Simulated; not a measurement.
# C₄H₁₁BO: a spread of methods and bases, part 2 of 2

Gaussian basis; the settings change from run to run.

## (9) B3LYP/STO-3G

The input, in.yaml:

```yaml
crystal:
  periodic: [false, false, false]
  atoms:
    - {symbol: B, position_ang: [-0.434747, -1.544110, 1.170763]}
    - {symbol: O, position_ang: [0.187203, -0.046650, 0.993050]}
    - {symbol: C, position_ang: [1.307297, 0.031648, 0.087792]}
    - {symbol: C, position_ang: [0.700322, 0.262967, -1.289268]}
    - {symbol: C, position_ang: [-0.682392, 0.877906, -0.997518]}
    - {symbol: C, position_ang: [-0.754543, 0.939350, 0.522521]}
    - {symbol: H, position_ang: [0.501226, -2.187402, 1.580880]}
    - {symbol: H, position_ang: [-0.813602, -1.870924, 0.063766]}
    - {symbol: H, position_ang: [-1.326689, -1.382155, 1.968430]}
    - {symbol: H, position_ang: [1.864187, -0.895057, 0.196464]}
    - {symbol: H, position_ang: [1.920165, 0.875572, 0.415585]}
    - {symbol: H, position_ang: [0.592598, -0.680437, -1.822287]}
    - {symbol: H, position_ang: [1.332631, 0.920038, -1.887151]}
    - {symbol: H, position_ang: [-0.797768, 1.871505, -1.431675]}
    - {symbol: H, position_ang: [-1.473173, 0.242097, -1.392656]}
    - {symbol: H, position_ang: [-0.422197, 1.905038, 0.912572]}
    - {symbol: H, position_ang: [-1.719718, 0.679913, 0.948930]}
basis:
  gaussian: {orbitals: STO-3G}
hamiltonian: {xc: {name: B3LYP}}
output: {forces: true}
```

Run with:

```sh
dft run in.yaml --threads 4 --pin off --events-out ev --progress --plain --max-ram 11315MiB
```

Output (excerpt; [...] marks lines left out):

```text
Functional definition: B3LYP
  name "B3LYP"
  cite "Stephens, Devlin, Chabalowski & Frisch, J. Phys. Chem. 98, 11623 (1994) doi:10.1021/j100096a001"
  cite "Becke, Phys. Rev. A 38, 3098 (1988) doi:10.1103/PhysRevA.38.3098"
  cite "Lee, Yang & Parr, Phys. Rev. B 37, 785 (1988) doi:10.1103/PhysRevB.37.785"
  cite "Vosko, Wilk & Nusair, Can. J. Phys. 58, 1200 (1980) doi:10.1139/p80-159"
[...]
586 factors; integrals over basis functions are off by at most 4.3e-5 eV
[...]
mean field -6963.59481612 eV, -255.9073893985 hartree, gradient 5.3e-5 eV, S^2 0.000000; 0 other end points of the search recorded, 0 dependent functions left out
[...]
reference -6963.59502910 eV, -255.9073972252 hartree; 24, 24 occupied and 17, 17 virtual orbitals, 586 factors
Total energy: -6963.59502910 eV, -255.9073972252 hartree
[...]
Atom 7 at    -0.813602    -1.870924     0.063766 Å, force     0.336618     0.299800     0.962166 eV/Å
Atom 8 at    -1.326689    -1.382155     1.968430 Å, force     0.711638    -0.085140    -0.621190 eV/Å
Atom 9 at     1.864187    -0.895057     0.196464 Å, force     0.464500    -0.640201     0.001604 eV/Å
Atom 10 at     1.920165     0.875572     0.415585 Å, force     0.498632     0.565496     0.114913 eV/Å
Atom 11 at     0.592598    -0.680437    -1.822287 Å, force    -0.035837    -0.425821    -0.228148 eV/Å
Atom 12 at     1.332631     0.920038    -1.887151 Å, force     0.235960     0.301555    -0.249328 eV/Å
Atom 13 at    -0.797768     1.871505    -1.431675 Å, force    -0.012010     0.413182    -0.194599 eV/Å
Atom 14 at    -1.473173     0.242097    -1.392656 Å, force    -0.360250    -0.280700    -0.160947 eV/Å
Atom 15 at    -0.422197     1.905038     0.912572 Å, force     0.133763     0.726920     0.194270 eV/Å
Atom 16 at    -1.719718     0.679913     0.948930 Å, force    -0.741338    -0.110552     0.253903 eV/Å
Dipole moment:     0.302688     0.946319    -0.541569 e Å
```

It took 1.1 s on 4 threads of Arm Neoverse V1, shared host.

Largest force 2.857 eV/Å, dipole 5.44 D.

## (10) SPW92/def2-TZVPD

Changes to in.yaml since step 9:

```diff
@@ -21,4 +21,4 @@
 basis:
-  gaussian: {orbitals: STO-3G}
-hamiltonian: {xc: {name: B3LYP}}
+  gaussian: {orbitals: def2-TZVPD}
+hamiltonian: {xc: {name: SPW92}}
 output: {forces: true}
```

The command is unchanged.

Output (excerpt; [...] marks lines left out):

```text
Functional definition: SPW92
  name "SPW92"
  cite "Dirac, Proc. Camb. Phil. Soc. 26, 376 (1930) doi:10.1017/S0305004100016108"
  cite "Slater, Phys. Rev. 81, 385 (1951) doi:10.1103/PhysRev.81.385"
  cite "Perdew & Wang, Phys. Rev. B 45, 13244 (1992) doi:10.1103/PhysRevB.45.13244"
[...]
1606 factors; their error is unknown
[...]
mean field -6989.21383262 eV, -256.8488708895 hartree, gradient 1.6e-5 eV, S^2 0.000000; 0 other end points of the search recorded, 0 dependent functions left out
[...]
reference -6989.21389293 eV, -256.8488731060 hartree; 24, 24 occupied and 300, 300 virtual orbitals, 1606 factors
Total energy: -6989.21389293 eV, -256.8488731060 hartree
Atom 0 at    -0.434747    -1.544110     1.170763 Å, force     0.187964     0.482586    -0.115878 eV/Å
Atom 1 at     0.187203    -0.046650     0.993050 Å, force    -0.113168    -0.256208    -0.000359 eV/Å
[...]
Atom 7 at    -0.813602    -1.870924     0.063766 Å, force    -0.041828    -0.009290    -0.178019 eV/Å
Atom 8 at    -1.326689    -1.382155     1.968430 Å, force    -0.113165     0.041733     0.095987 eV/Å
Atom 9 at     1.864187    -0.895057     0.196464 Å, force     0.156178    -0.359144     0.066043 eV/Å
Atom 10 at     1.920165     0.875572     0.415585 Å, force     0.176140     0.292181     0.108265 eV/Å
Atom 11 at     0.592598    -0.680437    -1.822287 Å, force    -0.051366    -0.305587    -0.149628 eV/Å
Atom 12 at     1.332631     0.920038    -1.887151 Å, force     0.185126     0.196001    -0.171627 eV/Å
Atom 13 at    -0.797768     1.871505    -1.431675 Å, force    -0.030336     0.292834    -0.124606 eV/Å
Atom 14 at    -1.473173     0.242097    -1.392656 Å, force    -0.237624    -0.220927    -0.112316 eV/Å
Atom 15 at    -0.422197     1.905038     0.912572 Å, force     0.135546     0.309743     0.117814 eV/Å
Atom 16 at    -1.719718     0.679913     0.948930 Å, force    -0.329272    -0.146365     0.167507 eV/Å
Dipole moment:     0.268556     0.855570    -0.514133 e Å
```

Run time: 3.8 s. Hardware: 4 threads of Arm Neoverse V1, shared host; peak memory 0.5 GiB.

Largest force 0.630 eV/Å, dipole 4.96 D.

## (11) All runs side by side

| level | charge | multiplicity | geometry | functions | energy (eV) | time |
| --- | --- | --- | --- | --- | --- | --- |
| r2SCANh/cc-pVTZ-DK | 0 | 1 | scaled | 334 | -7048.209 | 7.5 s |
| wB97X-V/STO-3G | 0 | 1 | scaled | 41 | -6961.352 | 3.3 s |
| B97/def2-TZVPD | 0 | 1 | relaxed | 324 | -7050.350 | 12 s |
| revPBE0/STO-3G | 0 | 1 | relaxed | 41 | -6961.755 | 1 s |
| CAM-B3LYP/def2-TZVPD | 1 | 2 | shaken | 324 | -7023.752 | 1.8 min |
| wB97X/def2-mTZVPP | 0 | 1 | relaxed | 174 | -7050.701 | 3.1 s |
| r2SCANh/def2-TZVPD | -1 | 2 | relaxed | 324 | -7047.306 | 2.3 min |
| B3LYP/STO-3G | 0 | 1 | relaxed | 41 | -6963.595 | 1.1 s |
| SPW92/def2-TZVPD | 0 | 1 | relaxed | 324 | -6989.214 | 3.8 s |

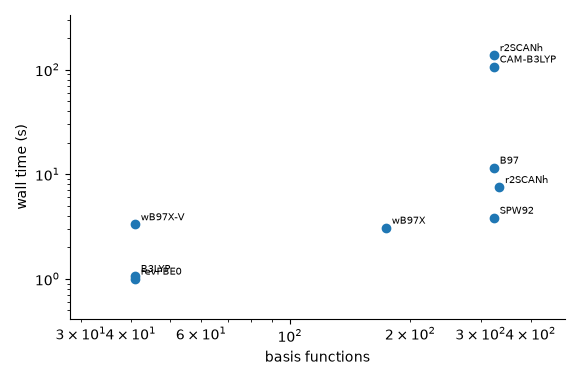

Wall time against the number of basis functions (shared host).

## (12) Results

The summary covers parts 1 to 2.

```
                                         quantity                        value
                                             runs                            9
                                         quickest          revPBE0/STO-3G, 1 s
                                          slowest  r2SCANh/def2-TZVPD, 2.3 min
spread of total energies, same state and geometry                      88.9 eV
                  dipole, same state and geometry               4.96 to 5.44 D
```

Run time spans a factor of 137, from revPBE0/STO-3G to r2SCANh/def2-TZVPD. The jobs differ in tasks and options as well as level. The totals spread over 89 eV; they can't be compared across methods or bases. At the PBE0-D4/def2-TZVP geometry and in the same state, the sound runs without point charges leave forces up to 2.86 eV/Å (B3LYP/STO-3G). At that geometry and state the dipole changes by 9 % between the lowest and highest value.
